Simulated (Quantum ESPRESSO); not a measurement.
# WC: crystal structure

WC (space group Fm3̄m, No. 225), a = 4.380 Å. This is the relaxed structure, by PBE in Quantum ESPRESSO.

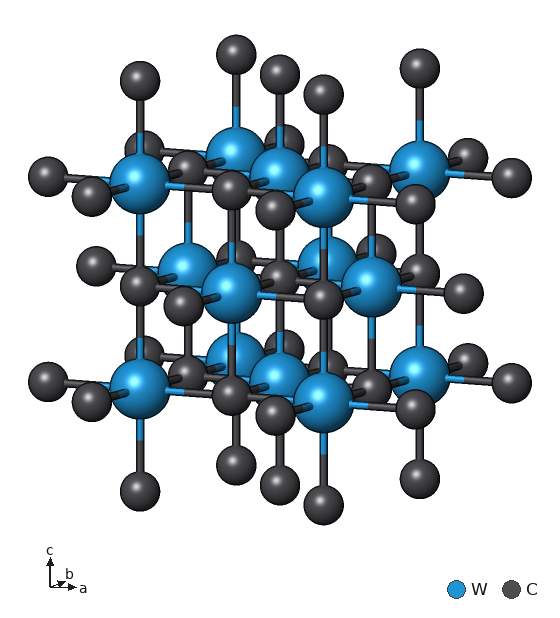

Atoms beyond the cell are drawn where they complete the neighbours of those inside.

**How many C atoms surround each W, and how are they arranged?** Six C, at the corners of a regular octahedron, 2.19 Å away.

**And seen from C: to which atoms is it bound?** To six W.

**Which formula do these two numbers give?** Each W has 6 bonds to C and each C has 6 to W, so there is 6/6 = 1 C for each W: WC.

Measured cost: 35 s on 4 MPI ranks of Arm Neoverse V1, shared host (Quantum ESPRESSO's pw.x, cell relaxation, PBE, WC, 2 atoms, k-mesh 12×12×12, cutoff 1115.7 eV).

[This study's Quantum ESPRESSO runs used version 7.5.]
